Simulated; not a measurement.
**Single-point calculation of Ca3Be2**

The run: single-point calculation of Ca3Be2 (R-3m, 5 atoms in the cell). Method and program: DFT PBE, scalar-relativistic, plane waves, PAW, no spin polarisation.

The structure was made by a generator, so it may or may not be a known phase. Figures and captions count atoms from 1; the log counts them from 0 in places.

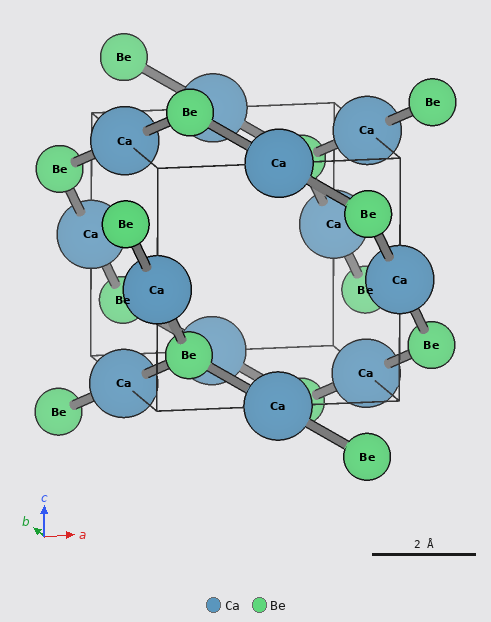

*The input geometry (ball-and-stick view of the cell of the calculation, seen slightly off an axis; bonded neighbours outside the cell are drawn too).*

Near neighbours in the crystal (not all of them lie inside the picture): Ca has 2 Be at 2.01 Å; Be has 3 Ca at 2.01 Å.

### Input
```yaml
crystal:
  lattice:
    - [3.4734735, 2.00541086, 2.76723167]
    - [-3.4734735, 2.00541086, 2.76723167]
    - [0.0, -4.01082172, 2.76723167]
  atoms:
    - { symbol: Ca, position: [0.0, 0.5, 0.0] }
    - { symbol: Ca, position: [0.0, 0.0, 0.5] }
    - { symbol: Ca, position: [0.5, 0.0, 0.0] }
    - { symbol: Be, position: [0.81875676, 0.81875676, 0.81875676] }
    - { symbol: Be, position: [0.18124324, 0.18124324, 0.18124324] }
basis:
  ecutwfc: 420
kpoints:
  mp_grid: { grid: [6, 6, 6] }
hamiltonian:
  xc: pbe
scf:
  occupations: { method: gaussian, width: 0.1 }
  lower_state_search: "off"
output:
  forces: true
  stress: true
  eigenvalues: true
```

Run as:
```bash
dft run input.yaml --threads 1 --pin off --max-ram 2560MiB --backend cpu --events-out ev --progress --plain --runs-dir out
```

### Output
```
Engine: dft, x86_64-unknown-linux-gnu
Pseudopotentials: kind: paw
Pseudopotential: Ca, paw, valence charge 10, recommended cutoff 420 eV (normal), Ca.paw
Pseudopotential: Be, paw, valence charge 2, recommended cutoff 420 eV (normal), Be.paw
Functional definition: PBE
  parameter kappa = 0.804
  parameter beta = 0.06672455060314922
  exchange = pbe_x(kappa = kappa, mu = beta*pi^2/3)
  correlation = pbe_c(beta = beta)
Crystal: 5 atoms, lattice volume = 115.655 Å³
Basis set: ecut = 420 eV, 2259 PW (Γ), exchange–correlation on 72×72×72 points (8 copies of the dense FFT grid, shifted against one another)
Bands: 22, of which v1, the nominal top of the filled ones, is band 17 counted from 1 (16 counted from 0)
Symmetry: 12 space group operations
Space group: R-3m (ITA 166), of the structure as read, at distance tolerance 4.9e-5 Å
k-points: 32 of 216
Non-local potential: Ca, projectors of the file, l = 0: 3, l = 1: 2, l = 2: 2
Non-local potential: Be, projectors of the file, l = 0: 2, l = 1: 2, l = 2: 1
PAW form: soft (Blöchl's): semilocal exchange-correlation on the pseudo side does not see the compensation charge
PAW one-centre angular grid: Ca, 110 points (default); XC on 64 Gauss nodes
PAW one-centre angular grid: Be, 110 points (default); XC on 64 Gauss nodes
Initial density: superposition of atomic densities (neutral atoms: chi_scale 0, normalization atom), corrected by the library's trained network
Initial wavefunctions: pseudopotential atomic-orbital guess
Functional: x = pbe(κ = 0.804, μ = 0.2195149727645171), c = pbe(β = 0.06672455060314922)
SCF iter   1: F=—  HF=-5622.537314 eV  |F-HF|=—  |Δ(HF+E_count)|=         —  Δρ=5.70e-3  dr2=4.77e-2  ethr=1.77e-3  ⟨swp⟩=7.9  Hψ=3948  notcnv=0
preconditioner: auto → Kerker (q_TF=auto, 2.225 Å⁻¹)  [metal: Δε(μ)=0.023 eV  Ē_g=2.699 eV  σ=0.100 eV  W_gap=0.13  n_scr=24 (ndim 8)  ℏωp=10.9 eV  f_vac=0.003  D(μ)=4.35/eV (n_scr^D=32)]
SCF iter   2: F=—  HF=-5622.539779 eV  |F-HF|=—  |Δ(HF+E_count)|=   2.47e-3  Δρ=3.71e-3  dr2=1.95e-2  ethr=1.40e-4  ⟨swp⟩=1.4  Hψ=978  notcnv=0
SCF iter   3: F=—  HF=-5622.543096 eV  |F-HF|=—  |Δ(HF+E_count)|=   3.32e-3  Δρ=9.04e-4  dr2=2.62e-3  ethr=5.74e-5  ⟨swp⟩=2.0  Hψ=849  notcnv=0  defer=1
SCF iter   4: F=—  HF=-5622.543568 eV  |F-HF|=—  |Δ(HF+E_count)|=   4.73e-4  Δρ=3.97e-4  dr2=5.55e-4  ethr=7.70e-6  ⟨swp⟩=2.1  Hψ=817  notcnv=0  defer=1
SCF iter   5: F=—  HF=-5622.543626 eV  |F-HF|=—  |Δ(HF+E_count)|=   5.79e-5  Δρ=9.94e-5  dr2=1.64e-5  ethr=1.63e-6  ⟨swp⟩=2.0  Hψ=829  notcnv=0  defer=1
SCF iter   6: F=—  HF=-5622.543800 eV  |F-HF|=—  |Δ(HF+E_count)|=   1.74e-4  Δρ=2.94e-5  dr2=1.67e-6  ethr=4.82e-8  ⟨swp⟩=2.1  Hψ=893  notcnv=0  defer=1
SCF iter   7: F=—  HF=-5622.543801 eV  |F-HF|=—  |Δ(HF+E_count)|=   5.51e-7  Δρ=9.02e-6  dr2=1.42e-7  ethr=4.90e-9  ⟨swp⟩=3.0  Hψ=1206  notcnv=0  defer=1
SCF iter   8: F=-5622.543801 eV  HF=-5622.543801 eV  |F-HF|=4.05e-9  |Δ(HF+E_count)|=   3.28e-8  Δρ=2.38e-6  dr2=1.28e-8  ethr=2.94e-10  ⟨swp⟩=5.9  Hψ=2777  notcnv=0
SCF 1 converged in 8 iterations: F = -5622.543801 eV  dr2 = 1.28e-8
  greatest PAW one-centre occupation: 0.996 electrons in one spin orbital (limit 2), on the Ca atom at site 1 (counted from 0), in its partial waves of l = 0
SCF converged after 8 iterations
Free energy (F): -5622.543801 eV
Harris-Foulkes:  -5622.543801 eV  (|F-HF|=4.05e-9)
Internal energy: -5622.522216 eV  (E = F + TS)
E sigma→0 (E₀):  -5622.533009 eV
Entropy (-TS):   -0.021585 eV (-4.317 meV/atom)
Fermi energy:    6.349131 eV
--- Per-component energies (eV) ---
  E_band       = -443.306180
  E_kinetic    = 900.566267
  E_local      = -2676.456621  (includes V_loc(G=0)·N_el)
  E_nonlocal   = 210.171535
  E_hartree    = 941.164722
  E_xc         = -455.074325
  E_vxc        = -560.435083  (∫ρ·V_xc dr)
  E_paw        = -2696.867606  (= ΣΔE_a)
  E_vpaw       = -199.482826  (= ΣTr[D̂ρ^β])
  E_aug_tail   = -0.000023  (compensation charges beyond the density's cutoff)
  E_ewald      = -1846.026166
  E_smearing   = -0.021585  (= −TS)
  E_closure    = -0.000000  (closes the sum)
  Σ components = -5622.543801   (vs F -5622.543801, Δ=0.00e0)
--- Forces (eV/Å), atoms counted from 1 ---
  atom   1  Ca    -0.00000000    -0.00000000     0.00000000
  atom   2  Ca    -0.00000000    -0.00000000    -0.00000000
  atom   3  Ca    -0.00000000     0.00000000     0.00000000
  atom   4  Be     0.00000000    -0.00000000     0.22129363
  atom   5  Be     0.00000000     0.00000000    -0.22129363
  max |Σ_I F_I| component: 5.55e-17 eV/Å
--- Stress (GPa, compression-positive) ---
       37.766759       0.000000       0.000000
        0.000000      37.766759       0.000000
        0.000000       0.000000      -0.762426
  P = ⅓ Tr σ = 24.9237 GPa (249.237 kbar)
--- Band table (eV; the first three rows and the last of 32) ---
  k-point 0: bands = ["-34.5004", "-34.4279", "-34.4279", "-16.1602", "-15.9986", "-15.9986", "-15.6302", "-15.6302", "-15.4332", "-15.3900", "-15.3900", "-15.3619", "1.1292", "3.7464", "5.0648", "5.0648", "6.3471", "6.8930", "7.3149", "7.3149", "8.3889", "8.3889"]
  k-point 1: bands = ["-34.4961", "-34.4321", "-34.4278", "-16.1485", "-16.0019", "-15.9920", "-15.6254", "-15.6210", "-15.4374", "-15.4039", "-15.3999", "-15.3728", "1.3097", "3.8524", "4.9390", "5.2313", "6.3276", "6.7491", "7.3793", "7.4125", "8.0959", "8.2480"]
  k-point 2: bands = ["-34.4850", "-34.4431", "-34.4277", "-16.1196", "-16.0147", "-15.9786", "-15.6126", "-15.5887", "-15.4579", "-15.4537", "-15.4154", "-15.3812", "1.7771", "3.8774", "4.7388", "5.6961", "6.3633", "6.6984", "7.2023", "7.2656", "7.7763", "7.9343"]
  k-point 31: bands = ["-34.4547", "-34.4547", "-34.4450", "-16.2768", "-15.9471", "-15.9471", "-15.7278", "-15.5775", "-15.5775", "-15.3464", "-15.3464", "-15.3090", "3.6619", "4.6228", "4.6662", "4.6662", "5.5239", "6.1686", "7.0638", "7.0638", "7.4813", "7.4813"]
```

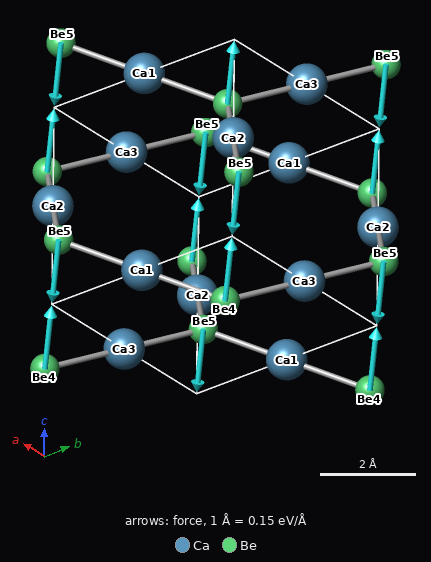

*Forces on the atoms as teal arrows (ball-and-stick view of the cell of the calculation, seen at an oblique angle; bonded neighbours outside the cell are drawn too; atoms are numbered from 1 in the order of the input).*

The largest act on Be4, Be5 (0.22 eV/Å). The geometry is not a stationary point of this energy.

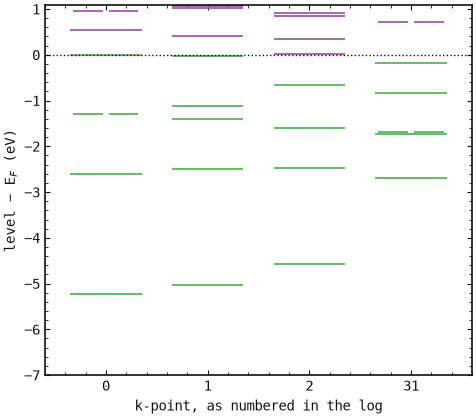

*Kohn–Sham levels near the Fermi level (dotted) at the few k-points that the log prints; levels within 0.02 eV of each other stand side by side.*

The system is metallic on the full mesh.

### Results in brief

| quantity | value |
| --- | --- |
| outcome | converged |
| space group (tolerance 0.01 Å) | R-3m (166) |
| electrons treated | 34 |
| free energy | −5622.5438 eV |
| Fermi energy | 6.349 eV |
| gap on the k-point mesh | none (metallic) |
| pressure | 24.92 GPa |
| largest force (length of the vector) | 0.221 eV/Å |
| hardware | 1 thread of Intel Xeon @ 2.70GHz, 189 GiB of memory available, shared host |
| wall time | 4.2 s |
| peak memory | 0.39 GiB |
